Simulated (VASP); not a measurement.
**A VASP study of RbCuBr2 (SCAN + D4): structure first, properties next**

Aim: relax RbCuBr2, then compute properties on the relaxed cell. The steps: first try, rough relaxation of the start cell, full relaxation (SCAN + D4), density, ELF and potential (SCAN + D4), band structure (SCAN + D4), total and projected DOS (SCAN + D4) and elastic tensor by finite strains (SCAN + D4). The cell is invented: it takes the structure of a Materials Project entry for RbBr (space group 221 there), with some of its atoms replaced by other elements, volume scaled by an estimate. It may not be a known or stable phase. Left out of this account: 1 further run (phonons: its modes failed a check).

Program: VASP 6.6.1. Level of theory: SCAN with D4; plane waves and PAW (Rb_sv, Br, Cu); invented cell. Results are calculated unless marked as measured.

**1. Starting point**

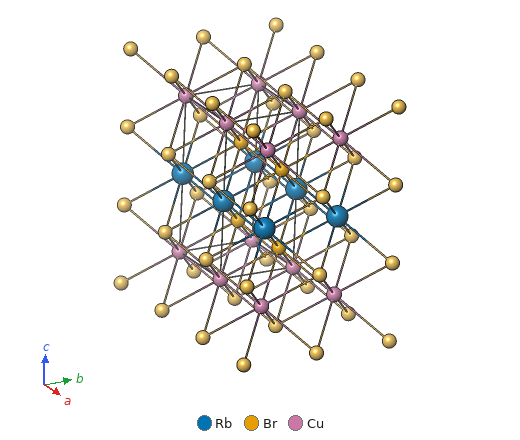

The cell as given, slightly off an axis (rubidium blue, bromine orange, copper pink). 2×1×1 cells are drawn. Some periodic images of atoms are drawn too.

Structure file:

```xyz
4
Lattice="3.8331 0.0000 0.0000 0.0000 3.8331 0.0000 0.0000 0.0000 7.6661" Properties=species:S:1:pos:R:3 pbc="T T T"
Rb    0.0000    0.0000    3.8331
Br    1.9165    1.9165    5.7496
Br    1.9165    1.9165    1.9165
Cu    0.0000    0.0000    0.0000
```

**2. First try**

This run is made with a changed input; what comes of it follows.

INCAR

```
SYSTEM = RbCuBr2
PREC = Accurate
ENCUT = 400
EDIFF = 1E-06
NELM = 61
ISMEAR = -1
SIGMA = 0.05
LREAL = .FALSE.
ALGO = Normal
METAGGA = SCAN
IVDW = 13
LASPH = .TRUE.
NBANDS = 23
LORBIT = 11
LWAVE = .FALSE.
LCHARG = .FALSE.
KPAR = 2
IBRION = 2
NSW = 3
ISIF = 3
EDIFFG = -0.01
```

POSCAR

```
RbCuBr2
1.0
    3.8330540000      0.0000000000      0.0000000000
    0.0000000000      3.8330540000      0.0000000000
    0.0000000000      0.0000000000      7.6661080000
Rb Br Cu
1 2 1
Direct
    0.0000000000      0.0000000000      0.5000000000
    0.5000000000      0.5000000000      0.7500000000
    0.5000000000      0.5000000000      0.2500000000
    0.0000000000      0.0000000000      0.0000000000
```

KPOINTS

```
Automatic mesh
0
Gamma
6 6 3
0 0 0
```

Potentials, in the order of the species: Rb_sv, Br and Cu (PBE family, release 64).

On the command line:

```sh
$ mpirun -np 2 vasp_std
```

Log:

```text
[banner, memory and clock lines left out]
running    2 mpi-ranks, on    1 nodes
[...]
|                                                                             |
|               ----> ADVICE to this user running VASP <----                  |
|                                                                             |
|     You enforced a specific xc type in the INCAR file but a different       |
|     [... a line on the potential file left out ...]
|     I HOPE YOU KNOW WHAT YOU ARE DOING!                                     |
|                                                                             |

 LDA part: xc-table for (None), standard interpolation
 POSCAR, INCAR and KPOINTS ok, starting setup
[...]
entering main loop
       N       E                     dE             d eps       ncg     rms          rms(c)
DAV:   1     0.183099555380E+03    0.18310E+03   -0.12711E+04   920   0.119E+03
DAV:   2    -0.546853951176E+02   -0.23778E+03   -0.22328E+03   991   0.292E+02
DAV:   3    -0.846805338664E+02   -0.29995E+02   -0.29429E+02  1462   0.110E+02
DAV:   4    -0.858544109960E+02   -0.11739E+01   -0.11593E+01  1287   0.187E+01
[...]
DAV:  13    -0.771103984681E+02   -0.22185E-04   -0.56242E-05  1190   0.595E-02    0.174E-02
DAV:  14    -0.771103946582E+02    0.38099E-05   -0.24856E-05  1144   0.466E-02    0.198E-03
DAV:  15    -0.771103951963E+02   -0.53811E-06   -0.17194E-06  1017   0.800E-03
   1 F= -.77368233E+02 E0= -.77368232E+02  d E =-.773682E+02
[...]
N       E                     dE             d eps       ncg     rms          rms(c)
DAV:   1    -0.776495059181E+02   -0.53911E+00   -0.17277E+01  1080   0.416E+01    0.475E+00
DAV:   2    -0.773361528763E+02    0.31335E+00   -0.36781E+00  1080   0.275E+01    0.136E+00
DAV:   3    -0.772539784664E+02    0.82174E-01   -0.46535E-01  1268   0.173E+01    0.811E-01
DAV:   4    -0.772439523364E+02    0.10026E-01   -0.70986E-02  1142   0.149E+00    0.385E-01
[...]
DAV:   8    -0.772427942134E+02   -0.17372E-04   -0.55552E-05  1363   0.137E-01    0.851E-03
DAV:   9    -0.772428022785E+02   -0.80651E-05   -0.57453E-06  1162   0.290E-02    0.334E-03
DAV:  10    -0.772428020195E+02    0.25897E-06   -0.75452E-07   779   0.750E-03
   2 F= -.77509706E+02 E0= -.77509706E+02  d E =-.141473E+00
[...]
trial-energy change:   -0.141473  1 .order   -0.141772   -0.156020   -0.127524
 step:   4.0000(harm=  5.4752)  dis= 0.21520  next Energy=   -77.795351 (dE=-0.427E+00)
[...]
N       E                     dE             d eps       ncg     rms          rms(c)
DAV:   1    -0.823389088120E+02   -0.50961E+01   -0.16528E+02  1076   0.120E+02    0.269E+01
 hard stop encountered!  aborting job ...
|                                                                             |
|           W    W    AA    RRRRR   N    N  II  N    N   GGGG   !!!           |
|           W    W   A  A   R    R  NN   N  II  NN   N  G    G  !!!           |
|           W    W  A    A  R    R  N N  N  II  N N  N  G       !!!           |
|           W WW W  AAAAAA  RRRRR   N  N N  II  N  N N  G  GGG   !            |
|           WW  WW  A    A  R   R   N   NN  II  N   NN  G    G                |
|           W    W  A    A  R    R  N    N  II  N    N   GGGG   !!!           |
|                                                                             |
|     The electronic self-consistency was not achieved in the given           |
|     number of steps (NELM). The forces and other quantities evaluated       |
|     might not be reliable so examine the results carefully. If you find     |
|     spurious results, we suggest increasing NELM, if you were close to      |
|     convergence or switching to a different ALGO or adjusting the           |
|     density mixing parameters otherwise.                                    |
|                                                                             |

 soft stop encountered!  aborting job ...
   3 F= -.82634896E+02 E0= -.82565117E+02  d E =-.139557E+00
 deleting file STOPCAR
```

Elapsed: 4.5 min, on 2 MPI ranks of AMD EPYC 7R43, shared host; peak memory 0.39 GiB.

The logs omit lines about the potential files and the build; timing stands in the text.

The run was stopped at its time limit, by a STOPCAR file.

By then 2 ionic steps had been finished.

**3. Rough relaxation of the start cell**

The start is only an estimate, so a cheap relaxation brings it near a minimum before any careful run.

INCAR

```
SYSTEM = RbCuBr2
PREC = Normal
ENCUT = 400
EDIFF = 1E-05
NELM = 60
ISMEAR = -1
SIGMA = 0.05
LREAL = .FALSE.
ALGO = Normal
METAGGA = SCAN
IVDW = 13
LASPH = .TRUE.
NBANDS = 23
LORBIT = 11
LWAVE = .FALSE.
LCHARG = .FALSE.
KPAR = 2
IBRION = 2
NSW = 40
ISIF = 3
EDIFFG = -0.04
```

POSCAR is that of step 2.

KPOINTS

```
Automatic mesh
0
Gamma
4 4 2
0 0 0
```

On the command line:

```sh
$ mpirun -np 2 vasp_std
```

Log:

```text
[banner, memory and clock lines left out]
running    2 mpi-ranks, on    1 nodes
 distrk:  each k-point on    1 cores,    2 groups
 distr:  one band on    1 cores,    1 groups

 POSCAR found type information on POSCAR RbBrCu
 POSCAR found :  3 types and       4 ions
 [... a notice as in an earlier step ...]

 LDA part: xc-table for (None), standard interpolation
 POSCAR, INCAR and KPOINTS ok, starting setup
 FFT: planning ... GRIDC
 FFT: planning ... GRID_SOFT
 FFT: planning ... GRID
 WAVECAR not read
 entering main loop
       N       E                     dE             d eps       ncg     rms          rms(c)
DAV:   1     0.185021766814E+03    0.18502E+03   -0.12709E+04   552   0.118E+03
DAV:   2    -0.549687356818E+02   -0.23999E+03   -0.22696E+03   588   0.295E+02
DAV:   3    -0.844808326378E+02   -0.29512E+02   -0.28757E+02   889   0.108E+02
DAV:   4    -0.858656406388E+02   -0.13848E+01   -0.13767E+01   783   0.199E+01
DAV:   5    -0.859227903856E+02   -0.57150E-01   -0.57115E-01   829   0.357E+00    0.608E+00
DAV:   6    -0.776491438807E+02    0.82736E+01   -0.13748E+01   708   0.419E+01    0.564E+00
DAV:   7    -0.770750507844E+02    0.57409E+00   -0.23123E+00   712   0.331E+01    0.264E+00
DAV:   8    -0.770992159302E+02   -0.24165E-01   -0.80307E-01   738   0.103E+01    0.978E-01
DAV:   9    -0.770938249282E+02    0.53910E-02   -0.11371E-01   818   0.573E+00    0.258E-01
DAV:  10    -0.770942460949E+02   -0.42117E-03   -0.92140E-03   786   0.836E-01    0.153E-01
DAV:  11    -0.770940569205E+02    0.18917E-03   -0.22957E-03   866   0.790E-01    0.582E-02
DAV:  12    -0.770940927221E+02   -0.35802E-04   -0.27022E-04   667   0.106E-01    0.293E-02
DAV:  13    -0.770940926364E+02    0.85714E-07   -0.55392E-05   832   0.113E-01
   1 F= -.77351930E+02 E0= -.77351930E+02  d E =-.773519E+02
 curvature:   0.00 expect dE= 0.000E+00 dE for cont linesearch  0.000E+00
 trial: gam= 0.00000 g(F)=  0.122E+00 g(S)=  0.192E-01 ort = 0.000E+00 (trialstep = 0.100E+01)
 search vector abs. value=  0.141E+00
 bond charge predicted
       N       E                     dE             d eps       ncg     rms          rms(c)
DAV:   1    -0.774086652963E+02   -0.31457E+00   -0.13328E+01   668   0.323E+01    0.342E+00
DAV:   2    -0.772617485103E+02    0.14692E+00   -0.20081E+00   654   0.199E+01    0.934E-01
DAV:   3    -0.772238107782E+02    0.37938E-01   -0.22092E-01   745   0.105E+01    0.617E-01
DAV:   4    -0.772172818655E+02    0.65289E-02   -0.31562E-02   687   0.116E+00    0.261E-01
DAV:   5    -0.772170256269E+02    0.25624E-03   -0.29654E-03   909   0.940E-01    0.103E-01
DAV:   6    -0.772170030149E+02    0.22612E-04   -0.56464E-04   864   0.230E-01    0.407E-02
DAV:   7    -0.772170272581E+02   -0.24243E-04   -0.34709E-05   673   0.409E-02    0.189E-02
DAV:   8    -0.772170459861E+02   -0.18728E-04   -0.10740E-05   493   0.406E-02    0.418E-03
DAV:   9    -0.772170495339E+02   -0.35478E-05   -0.23246E-06   451   0.275E-02
   2 F= -.77481429E+02 E0= -.77481429E+02  d E =-.129499E+00
[... from here on, the cycles between the ionic steps are left out ...]
   3 F= -.77704149E+02 E0= -.77704149E+02  d E =-.352219E+00
   4 F= -.77704854E+02 E0= -.77704854E+02  d E =-.352924E+00
   5 F= -.77755455E+02 E0= -.77755455E+02  d E =-.506007E-01
   6 F= -.77757158E+02 E0= -.77757157E+02  d E =-.523031E-01
   7 F= -.77755477E+02 E0= -.77755477E+02  d E =0.168054E-02
   8 F= -.77760732E+02 E0= -.77760732E+02  d E =-.357486E-02
   9 F= -.77760742E+02 E0= -.77760742E+02  d E =-.358416E-02
 curvature:  -0.39 expect dE=-0.271E-03 dE for cont linesearch -0.158E-04
 ZBRENT: accuracy reached
 trial: gam= 0.14567 g(F)=  0.372E-03 g(S)=  0.319E-03 ort =-0.605E-03 (trialstep = 0.157E+01)
 search vector abs. value=  0.708E-03
 bond charge predicted
       N       E                     dE             d eps       ncg     rms          rms(c)
DAV:   1    -0.774805375184E+02   -0.81175E-04   -0.13162E-01   566   0.206E+00    0.179E-01
DAV:   2    -0.774808890151E+02   -0.35150E-03   -0.62623E-03   667   0.628E-01    0.958E-02
DAV:   3    -0.774807951434E+02    0.93872E-04   -0.20558E-04   839   0.184E-01    0.563E-02
DAV:   4    -0.774807556096E+02    0.39534E-04   -0.12970E-04   785   0.133E-01    0.131E-02
DAV:   5    -0.774807601710E+02   -0.45615E-05   -0.16467E-05   350   0.631E-02
  10 F= -.77761236E+02 E0= -.77761236E+02  d E =-.494386E-03
 trial-energy change:   -0.000494  1 .order   -0.000490   -0.000947   -0.000033
 step:   1.6263(harm=  1.6263)  dis= 0.00611  next Energy=   -77.761232 (dE=-0.491E-03)
 reached required accuracy - stopping structural energy minimisation
```

Wall time 5.2 min (2 MPI ranks); peak memory 0.25 GiB; 10 min of CPU time.

Parts of OUTCAR (step 3):

```text
ion  position               nearest neighbor table
   1  0.000  0.000  0.500-   2 3.32   3 3.32   2 3.32   3 3.32   2 3.32   3 3.32   2 3.32   3 3.32
                             4 3.83   4 3.83
   2  0.500  0.500  0.750-   1 3.32   1 3.32   1 3.32   1 3.32
   3  0.500  0.500  0.250-   1 3.32   1 3.32   1 3.32   1 3.32
   4  0.000  0.000  0.000-   1 3.83   1 3.83

  LATTYP: Found a simple tetragonal cell.
 ALAT       =     3.8330540000
 C/A-ratio  =     2.0000000000

 Subroutine GETGRP returns: Found 16 space group operations
 (whereof 16 operations were pure point group operations)

The static configuration has the point symmetry D_4h.

 Found     12 irreducible k-points:

   k-points           NKPTS =     12   k-points in BZ     NKDIM =     12   number of bands    NBANDS=     23

   dimension x,y,z NGX =    20 NGY =   20 NGZ =   40
   dimension x,y,z NGXF=    40 NGYF=   40 NGZF=   80

   ENCUT  =  400.0 eV  29.40 Ry    5.42 a.u.   6.25  6.25 12.50*2*pi/ulx,y,z

   NELECT =      34.0000    total number of electrons

 k-points in reciprocal lattice and weights: Automatic mesh
   0.00000000  0.00000000  0.00000000       0.031
   0.25000000  0.00000000  0.00000000       0.125
   0.50000000  0.00000000  0.00000000       0.062
   0.25000000  0.25000000  0.00000000       0.125
   0.50000000  0.25000000  0.00000000       0.125
   0.50000000  0.50000000  0.00000000       0.031
   0.00000000  0.00000000  0.50000000       0.031
   0.25000000  0.00000000  0.50000000       0.125
   0.50000000  0.00000000  0.50000000       0.062
   0.25000000  0.25000000  0.50000000       0.125
   0.50000000  0.25000000  0.50000000       0.125
   0.50000000  0.50000000  0.50000000       0.031

 average (electrostatic) potential at core
       1 -41.4614       2 -67.8161       3 -67.8161       4 -72.4856

 E-fermi :   2.7662

 k-point     1 :       0.0000    0.0000    0.0000
  band No.  band energies     occupation
    ...
     13       1.2075      2.00000
     14       1.4136      2.00000
     15       1.5777      2.00000
     16       1.9347      2.00000
     17       1.9347      2.00000
     18       3.4305      0.00000
     19       6.3173      0.00000
     20       6.8719      0.00000
     21       7.3421      0.00000
     22      10.0189      0.00000
    ...

 k-point     2 :       0.2500    0.0000    0.0000
  band No.  band energies     occupation
    ...
     13       1.3264      2.00000
     14       1.5314      2.00000
     15       1.7477      2.00000
     16       1.7756      2.00000
     17       1.7858      2.00000
     18       4.7165      0.00000
     19       6.4776      0.00000
     20       8.2896      0.00000
     21       8.3611      0.00000
     22       8.4248      0.00000
    ...

 k-point     3 :       0.5000    0.0000    0.0000
  band No.  band energies     occupation
    ...
     13       1.3024      2.00000
     14       1.4849      2.00000
     15       1.6600      2.00000
     16       1.7127      2.00000
     17       1.9757      2.00000
     18       4.5330      0.00000
     19       7.6042      0.00000
     20       7.9064      0.00000
     21       8.9697      0.00000
     22       9.8514      0.00000
    ...

  DFT-D4 for vdW energy calculation

  Edisp (eV):   -0.28048

  Total      -0.00915    -0.00915    -0.10624     0.00000    -0.00000     0.00000
  in kB      -0.14253    -0.14253    -1.65514     0.00000    -0.00000     0.00000
  external pressure =       -0.65 kB  Pullay stress =        0.00 kB

  energy-cutoff  :      400.00
  volume of cell :      102.84
      direct lattice vectors                 reciprocal lattice vectors
     3.641170263  0.000000000 -0.000000000     0.274636979  0.000000000  0.000000000
     0.000000000  3.641170263 -0.000000000     0.000000000  0.274636979  0.000000000
    -0.000000000 -0.000000000  7.756613536     0.000000000  0.000000000  0.128922241

 POSITION                                       TOTAL-FORCE (eV/Angst)
 -----------------------------------------------------------------------------------
     -0.00000     -0.00000      3.87831        -0.000000     -0.000000     -0.000000
      1.82059      1.82059      6.10334         0.000000      0.000000     -0.013809
      1.82059      1.82059      1.65328        -0.000000     -0.000000      0.013809
     -0.00000     -0.00000      7.75661        -0.000000     -0.000000     -0.000000
 -----------------------------------------------------------------------------------
    total drift:                               -0.000000      0.000000     -0.000000

  FREE ENERGIE OF THE ION-ELECTRON SYSTEM (eV)
  ---------------------------------------------------
  free  energy   TOTEN  =       -77.7612360729 eV

  energy  without entropy=      -77.7612359025  energy(sigma->0) =      -77.76123599

 reached required accuracy - stopping structural energy minimisation

 total charge
# of ion       s       p       d       tot
------------------------------------------
    1        1.947   5.418   0.034   7.400
    2        1.618   3.297   0.011   4.926
    3        1.618   3.297   0.011   4.926
    4        0.142   0.082   9.473   9.697
--------------------------------------------------
tot          5.324  12.095   9.530  26.949

[... 3 further parts left out ...]
```

The gap is read on the k-mesh alone, so it is an upper bound where the band edges lie off the mesh. This relaxation is a rough one on cheap settings, only to bring the start near its minimum. The PAW data sets were made with PBE, which is usual practice but a small mismatch for other functionals. After so large a change of volume the plane waves of the start cell no longer fit, so the final stress carries a basis-set error. The run keeps the 16 symmetry operations of its start, so it cannot find a distortion of lower symmetry.

Relaxation path:

```
step  energy less that of the first step (eV)  largest force (eV/Å)  pressure (GPa)  volume (Å³)
   1                                   0.0000                1.1239           -1.04       112.63
   2                                  -0.1295                0.9624           -0.79       109.69
   3                                  -0.3522                0.2084            0.58       101.17
   4                                  -0.3529                0.0382            0.80       100.08
   5                                  -0.4035                0.0675            0.76       101.23
   6                                  -0.4052                0.0992            0.74       101.47
   7                                  -0.4035                0.0265           -1.01       104.52
   8                                  -0.4088                0.0654           -0.04       102.84
   9                                  -0.4088                0.0621           -0.12       102.89
  10                                  -0.4093                0.0138           -0.06       102.84
```

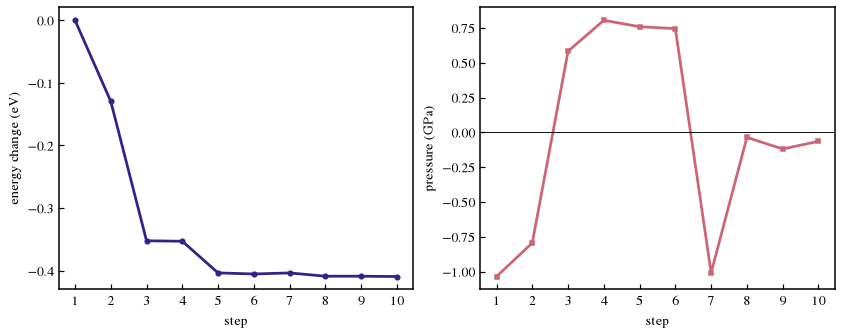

Energy and pressure along the relaxation.

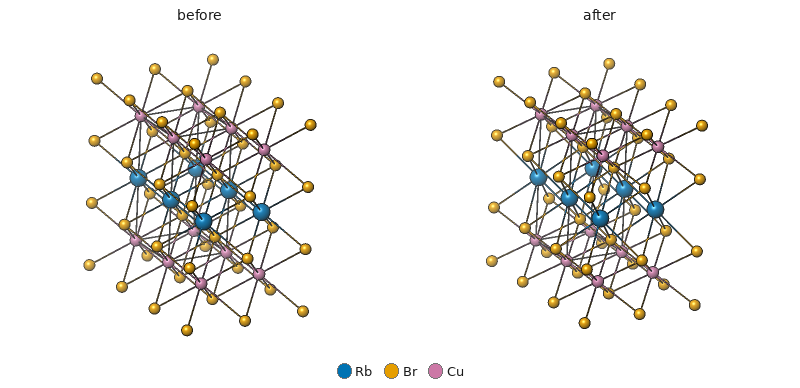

The structure before and after the relaxation, drawn at the same scale.

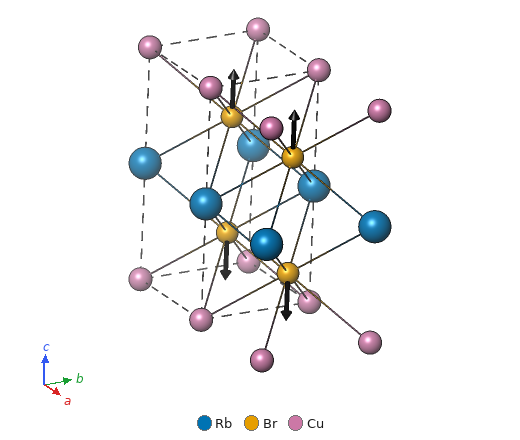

Displacements in the relaxation, exaggerated, measured against the changing cell; the longest in the cell stands for 0.29 Å. 2×1×1 cells are drawn. Some periodic images of atoms are drawn too.

```
conventional cell, symmetrised  before  after  change
                         a (Å)   3.833  3.641  -5.0 %
                         b (Å)   3.833  3.641  -5.0 %
                         c (Å)   7.666  7.757  +1.2 %
              volume (Å³/atom)   28.16  25.71  -8.7 %
```

The atoms that moved most (Å, as changes of fractional coordinates times the final cell):

```
atom     dx     dy      dz  length
 Br2  0.000  0.000   0.286   0.286
 Br3  0.000  0.000  -0.286   0.286
```

The relaxed structure:

```xyz
4
Lattice="3.6412 0.0000 0.0000 0.0000 3.6412 0.0000 0.0000 0.0000 7.7566" Properties=species:S:1:pos:R:3 pbc="T T T"
Rb    0.0000    0.0000    3.8783
Br    1.8206    1.8206    6.1033
Br    1.8206    1.8206    1.6533
Cu    0.0000    0.0000    0.0000
```

A gap read on the k-mesh alone can miss the band edges.

This step gave:

* electrons: 34
* bands: 23
* irreducible k-points: 12
* symmetry operations: 16
* free energy (TOTEN): -77.7612 eV
* Fermi energy: 2.766 eV
* pressure: -0.06467 GPa
* metallic: no
* valence top at k: 0.5, 0, 0.5
* conduction bottom at k: 0, 0, 0
* least direct gap at k: 0, 0, 0
* SCF cycles over all ionic steps: 78
* gap on the k-mesh: 1.423 eV
* least direct gap on the k-mesh: 1.496 eV

It ends with a largest force of 0.014 eV/Å and a pressure of -0.06 GPa.

(Continued in part 2 of 3.)

[Lines on the potential files, build, host, timing and source positions are cut from VASP's logs without a mark.]

[Logs are printed without paths, hosts, clocks, repeated set-up lines and the standing remarks that a program may print on its own settings, such as how far it seeks lower states.]

[Hosts, paths, dates, database ids (printed as entryN), source tags and the programs' standing remarks are cut or masked in the printed files.]

[A measured line is paired with the nearest computed mode of its activity, which favours agreement.]

[In band tables of VASP the shares of atoms and orbitals are scaled to a sum of 1 inside the atoms' spheres.]
